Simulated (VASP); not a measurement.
# Which magnetic order does GaCo take?, part 5 of 5

Is GaCo a ferromagnet or an antiferromagnet at this level? The start is a cell from a database of measured crystal structures.

VASP 6.6.1, plane waves and PAW; the level of theory is named at each step.

Still holding for the runs below: The k-mesh is coarse for a metal.

So far, largest spin moment in the PAW sphere (μB): step 2 (relax in the ferromagnetic state, SCAN) 0.316; step 4 (magnetic order, start order AFM 1, signs +--+-++-, SCAN, from moments of both signs) 0.198; step 5 (magnetic order, start order AFM 2, signs ++----++, SCAN, from moments of both signs) 0.726; step 6 (magnetic order, start order AFM 3, signs ++++----, SCAN, from moments of both signs) 0.616. The relaxed cell has a = 2.826 Å (conventional setting).

## 7. Magnetic order, start order AFM 4, signs +++----+

Level of this step: SCAN, spin-polarised, from moments of both signs; plane waves and PAW (Ga, Co) (VASP).

File INCAR:

```
SYSTEM = GaCo
PREC = Accurate
ENCUT = 350
EDIFF = 1E-06
NELM = 150
ISMEAR = 1
SIGMA = 0.05
LREAL = .FALSE.
ALGO = Normal
METAGGA = SCAN
LASPH = .TRUE.
NBANDS = 76
ISPIN = 2
MAGMOM = 0 0 0 0 0 0 0 0 2 2 2 -2 -2 -2 -2 2
LMAXMIX = 4
LORBIT = 11
LWAVE = .FALSE.
LCHARG = .FALSE.
KPAR = 2
AMIX = 0.2
BMIX = 1E-04
AMIX_MAG = 0.8
BMIX_MAG = 1E-04
```

File POSCAR:

```
GaCo
1.0
    5.6527840663      0.0000000000      0.0000000000
    0.0000000000      5.6527840663      0.0000000000
    0.0000000000      0.0000000000      5.6527840663
Ga Co
8 8
Direct
    0.2500000000      0.2500000000      0.2500000000
    0.2500000000      0.2500000000      0.7500000000
    0.2500000000      0.7500000000      0.2500000000
    0.2500000000      0.7500000000      0.7500000000
    0.7500000000      0.2500000000      0.2500000000
    0.7500000000      0.2500000000      0.7500000000
    0.7500000000      0.7500000000      0.2500000000
    0.7500000000      0.7500000000      0.7500000000
    0.0000000000      0.0000000000      0.0000000000
    0.0000000000      0.0000000000      0.5000000000
    0.0000000000      0.5000000000      0.0000000000
    0.0000000000      0.5000000000      0.5000000000
    0.5000000000      0.0000000000      0.0000000000
    0.5000000000      0.0000000000      0.5000000000
    0.5000000000      0.5000000000      0.0000000000
    0.5000000000      0.5000000000      0.5000000000
```

File KPOINTS:

```
Automatic mesh
0
Gamma
3 3 3
0 0 0
```

The projector-augmented-wave data sets are Ga and Co (PBE family, release 64).

Started as:

```
mpirun -np 2 vasp_std
```

The log of the run:

```text
[... set-up lines as in an earlier step ...]
 entering main loop
       N       E                     dE             d eps       ncg     rms          rms(c)
DAV:   1     0.450584822378E+03    0.45058E+03   -0.30126E+04  1824   0.109E+03
DAV:   2    -0.222920238965E+03   -0.67351E+03   -0.62760E+03  1828   0.296E+02
DAV:   3    -0.285722489822E+03   -0.62802E+02   -0.55786E+02  1984   0.110E+02
DAV:   4    -0.287601811018E+03   -0.18793E+01   -0.18530E+01  2068   0.199E+01
[...]
DAV:  35    -0.272964673785E+03    0.28097E-05   -0.55012E-08  1008   0.176E-03    0.449E-04
DAV:  36    -0.272964672360E+03    0.14258E-05   -0.23832E-08  1008   0.156E-03    0.452E-04
DAV:  37    -0.272964672742E+03   -0.38282E-06   -0.67464E-09  1008   0.590E-04
   1 F= -.27296467E+03 E0= -.27296405E+03  d E =-.186561E-02  mag=    -0.0000
```

Run time: 5.9 min. Hardware: 2 MPI ranks of AMD EPYC 9R45, shared host; peak memory 0.53 GiB.

Parts of OUTCAR (step 7):

```text
  Total       -1.8648859      3.1494824      3.1494824     -0.0000000      0.0000000     -0.0000000
  in kB      -16.5415290     27.9358943     27.9358943     -0.0000000      0.0000000     -0.0000000
  external PRESSURE =      13.1100865 kB  Pullay stress =       0.0000000 kB

 POSITION                                       TOTAL-FORCE (eV/Angst)
 -----------------------------------------------------------------------------------
      1.41320      1.41320      1.41320         0.000000     -0.000005     -0.000005
      1.41320      1.41320      4.23959        -0.000000     -0.000005      0.000005
      1.41320      4.23959      1.41320         0.000000      0.000005     -0.000005
      1.41320      4.23959      4.23959         0.000000      0.000005      0.000005
      4.23959      1.41320      1.41320         0.000000     -0.000005     -0.000005
      4.23959      1.41320      4.23959         0.000000     -0.000005      0.000005
      4.23959      4.23959      1.41320         0.000000      0.000005     -0.000005
      4.23959      4.23959      4.23959         0.000000      0.000005      0.000005
      0.00000      0.00000      0.00000         0.000000      0.000000      0.000000
      0.00000      0.00000      2.82639         0.000000      0.000000     -0.000000
      0.00000      2.82639      0.00000         0.000000      0.000000     -0.000000
      0.00000      2.82639      2.82639         0.000000      0.000000      0.000000
      2.82639      0.00000      0.00000        -0.000000      0.000000     -0.000000
      2.82639      0.00000      2.82639        -0.000000      0.000000     -0.000000
      2.82639      2.82639      0.00000         0.000000      0.000000     -0.000000
      2.82639      2.82639      2.82639         0.000000      0.000000     -0.000000
 -----------------------------------------------------------------------------------
    total drift:                                0.000000      0.000000     -0.000000

  FREE ENERGIE OF THE ION-ELECTRON SYSTEM (eV)
  ---------------------------------------------------
  free  energy   TOTEN  =      -272.9646727425 eV

  energy  without entropy=     -272.9628071291  energy(sigma->0) =     -272.96405087

 magnetization (x)
# of ion       s       p       d       tot
------------------------------------------
    1        0.000   0.000   0.000   0.000
    2        0.000   0.000   0.000   0.000
    3        0.000   0.000   0.000   0.000
    4        0.000   0.000   0.000   0.000
    5        0.000   0.000   0.000   0.000
    6        0.000   0.000   0.000   0.000
    7        0.000   0.000   0.000   0.000
    8        0.000   0.000   0.000   0.000
    9        0.000  -0.013   0.629   0.616
   10        0.000  -0.013   0.629   0.616
   11        0.000  -0.013   0.629   0.616
   12        0.000  -0.013   0.629   0.616
   13       -0.000   0.013  -0.629  -0.616
[...]
--------------------------------------------------
tot          0.000   0.000  -0.000  -0.000

[... 2 parts as in an earlier step ...]

[... 1 further part left out ...]
[key lines of the parts left out:]
E-fermi :   7.8437
```

The largest moment at the end is 0.62 μB, and the moments of the cell sum to 0.00 μB.

## 8. Side by side

Times are for 2 MPI ranks of AMD EPYC 9R45, shared host. Results by setting:

```csv
no.,start order,energy at zero smearing less the lowest (eV),"moment of the cell, from the last line of the log (μB)",time,memory (GiB)
1,fm,0.2105,2,2.3 min,0.49
2,afm 1,0.4191,0,3.2 min,0.48
3,afm 2,0.09960,0,3.7 min,0.52
4,afm 3,0,0,3.2 min,0.52
5,afm 4,6.82e-6,0,5.9 min,0.53
```

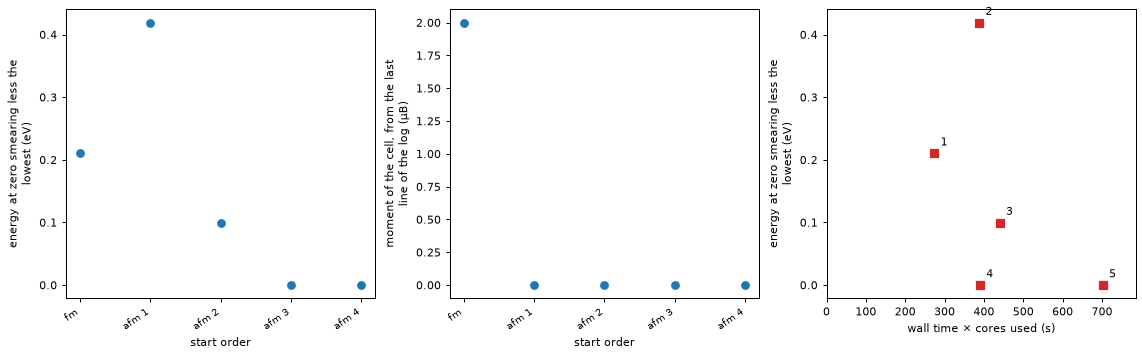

The series as plots; the last panel sets the first result against cost, with the runs numbered as in the table.

## 9. No spin polarisation

This step: SCAN, no spin polarisation; plane waves and PAW (Ga, Co) (VASP 6.6.1).

A run without spin shows what magnetism as such gains.

INCAR: that of step 7 with these lines changed.

```diff
@@ -11,6 +11,3 @@
 LASPH = .TRUE.
-NBANDS = 76
-ISPIN = 2
-MAGMOM = 0 0 0 0 0 0 0 0 2 2 2 -2 -2 -2 -2 2
-LMAXMIX = 4
+NBANDS = 64
 LORBIT = 11
```

POSCAR is that of step 7.

KPOINTS is that of step 7.

Started as:

```
mpirun -np 2 vasp_std
```

The log of the run:

```text
[... set-up lines as in an earlier step ...]
 entering main loop
       N       E                     dE             d eps       ncg     rms          rms(c)
DAV:   1     0.444456285103E+03    0.44446E+03   -0.30935E+04   512   0.129E+03
DAV:   2    -0.228244821898E+03   -0.67270E+03   -0.64420E+03   512   0.341E+02
DAV:   3    -0.286375449114E+03   -0.58131E+02   -0.51900E+02   568   0.123E+02
DAV:   4    -0.288564740721E+03   -0.21893E+01   -0.21480E+01   624   0.230E+01
DAV:   5    -0.288645327158E+03   -0.80586E-01   -0.80561E-01   656   0.373E+00    0.327E+01
DAV:   6    -0.273620655756E+03    0.15025E+02   -0.89067E+01   656   0.806E+01    0.140E+01
DAV:   7    -0.272665389503E+03    0.95527E+00   -0.88317E+00   712   0.265E+01    0.108E+01
DAV:   8    -0.272569211305E+03    0.96178E-01   -0.84902E-01   568   0.440E+00    0.340E+00
DAV:   9    -0.272539300594E+03    0.29911E-01   -0.18265E-01   720   0.366E+00    0.874E-01
DAV:  10    -0.272547271607E+03   -0.79710E-02   -0.65120E-02   704   0.196E+00    0.573E-01
DAV:  11    -0.272544304857E+03    0.29668E-02   -0.12842E-02   648   0.895E-01    0.105E-01
DAV:  12    -0.272542565797E+03    0.17391E-02   -0.12944E-03   608   0.255E-01    0.493E-02
DAV:  13    -0.272542762010E+03   -0.19621E-03   -0.17569E-04   600   0.128E-01    0.156E-02
DAV:  14    -0.272542785973E+03   -0.23963E-04   -0.12600E-05   552   0.228E-02    0.741E-03
DAV:  15    -0.272542794439E+03   -0.84656E-05   -0.12247E-05   632   0.268E-02    0.638E-03
DAV:  16    -0.272542789316E+03    0.51230E-05   -0.12211E-06   344   0.962E-03    0.282E-03
DAV:  17    -0.272542794226E+03   -0.49101E-05   -0.88561E-07   344   0.557E-03    0.730E-04
DAV:  18    -0.272542797065E+03   -0.28391E-05   -0.23006E-07   312   0.357E-03    0.292E-04
DAV:  19    -0.272542799734E+03   -0.26692E-05   -0.47661E-08   304   0.122E-03    0.478E-04
DAV:  20    -0.272542798044E+03    0.16906E-05   -0.21083E-08   304   0.125E-03    0.151E-04
DAV:  21    -0.272542797125E+03    0.91898E-06   -0.65350E-09   304   0.296E-04
   1 F= -.27254280E+03 E0= -.27254181E+03  d E =-.296033E-02
```

Elapsed: 75 s, on 2 MPI ranks; peak memory 0.4 GiB; 2.4 min of CPU time.

Parts of OUTCAR (step 9):

```text
   k-points           NKPTS =      4   k-points in BZ     NKDIM =      4   number of bands    NBANDS=     64

   NELECT =      96.0000    total number of electrons

 E-fermi :   8.0785

 k-point     1 :       0.0000    0.0000    0.0000
  band No.  band energies     occupation
    ...
     46       7.8452      2.00000
     47       7.8453      2.00000
     48       7.8455      2.00000
     49       7.8872      2.00000
     50       7.8875      2.00000
     51       8.2287     -0.00018
     52       8.2290     -0.00018
     53       8.2290     -0.00018
     54       9.5168      0.00000
     55      10.5662      0.00000
    ...

  Total        0.1537819      0.1537819      0.1537819     -0.0000000     -0.0000000     -0.0000000
  in kB        1.3640451      1.3640451      1.3640451     -0.0000000     -0.0000000     -0.0000000
  external PRESSURE =       1.3640451 kB  Pullay stress =       0.0000000 kB

 POSITION                                       TOTAL-FORCE (eV/Angst)
 -----------------------------------------------------------------------------------
      1.41320      1.41320      1.41320         0.000000     -0.000000     -0.000000
      1.41320      1.41320      4.23959        -0.000000     -0.000000     -0.000000
      1.41320      4.23959      1.41320        -0.000000     -0.000000     -0.000000
      1.41320      4.23959      4.23959         0.000000     -0.000000     -0.000000
      4.23959      1.41320      1.41320        -0.000000     -0.000000     -0.000000
      4.23959      1.41320      4.23959        -0.000000     -0.000000      0.000000
      4.23959      4.23959      1.41320        -0.000000     -0.000000      0.000000
      4.23959      4.23959      4.23959         0.000000      0.000000      0.000000
      0.00000      0.00000      0.00000         0.000000      0.000000      0.000000
      0.00000      0.00000      2.82639        -0.000000      0.000000      0.000000
      0.00000      2.82639      0.00000         0.000000      0.000000      0.000000
      0.00000      2.82639      2.82639         0.000000      0.000000      0.000000
      2.82639      0.00000      0.00000         0.000000     -0.000000     -0.000000
      2.82639      0.00000      2.82639        -0.000000      0.000000     -0.000000
      2.82639      2.82639      0.00000         0.000000      0.000000     -0.000000
      2.82639      2.82639      2.82639        -0.000000     -0.000000     -0.000000
 -----------------------------------------------------------------------------------
    total drift:                                0.000000      0.000000     -0.000000

  FREE ENERGIE OF THE ION-ELECTRON SYSTEM (eV)
  ---------------------------------------------------
  free  energy   TOTEN  =      -272.5427971247 eV

  energy  without entropy=     -272.5398367915  energy(sigma->0) =     -272.54181035

[... 7 parts as in an earlier step ...]

[... 7 further parts left out ...]
```

This run has no spin polarisation, although Co can carry a moment.

Numbers from this step:

```yaml
electronic_steps: 21
free_energy_toten: -272.5428 eV
energy_at_zero_smearing: -272.5418 eV
fermi_energy: 8.079 eV
```

Energy at zero smearing: -272.54181 eV.

## 10. Summary

This step: collinear magnetic orders, SCAN; plane waves and PAW (VASP 6.6.1).

Derived from the runs above.

This step gave:

| Item | Value |
| --- | --- |
| mean moment in the lowest run | 0.616 μB |

Orders, by row:

```csv
order,signs,energy above the lowest (meV/magnetic atom),total moment (μB),mean moment on carriers (μB),gap on the mesh (eV),"signs at the end, of the atoms given a moment"
fm,++++++++,26.31,2,0.316,0,++++++++
afm 1,+--+-++-,52.39,0,0.198,0,+--+-++-
afm 2,++----++,12.45,0,0.726,0,++----++
afm 3,++++----,0,0,0.616,0,++++----
afm 4,+++----+,0,0,0.616,0,++++----
nm,,52.78,0,0,0,-
```

## 11. What came out

* mean moment in the lowest run: 0.616 μB

The lowest run started as afm 3 and holds 0.62 μB on average over the atoms that were given a moment; the next state, from afm 2, lies 12.4 meV a magnetic atom higher. The starts afm 3 and afm 4 ended within 0.5 meV of each other, with moments of like size, so they probably reached one state. The runs hold very different moments, so the differences mix spin states with orders. It ends with the signs ++++---- and a net moment of 0.00 μB a cell: opposed moments that cancel. The starts afm 4 ended with other signs than typed, or lost moments. The cell was not relaxed for each state; their pressures run from 0.0 to 2.6 GPa, which can move the order. On this k mesh the moments and energy differences of a metal are not converged, and no denser mesh was tried, so the order found is tentative. Only these collinear orders were tried, and their comparison leaves spin-orbit coupling out.

[Lines on the potential files, build, host, timing and source positions are cut from VASP's logs without a mark.]

[Logs are printed without paths, hosts, clocks, repeated set-up lines and the standing remarks that a program may print on its own settings, such as how far it seeks lower states.]

[Hosts, paths, dates, database ids (printed as entryN), source tags and the programs' standing remarks are cut or masked in the printed files.]

[Runs that stopped without an error message from VASP are left out.]

[In band tables of VASP the shares of atoms and orbitals are scaled to a sum of 1 inside the atoms' spheres.]
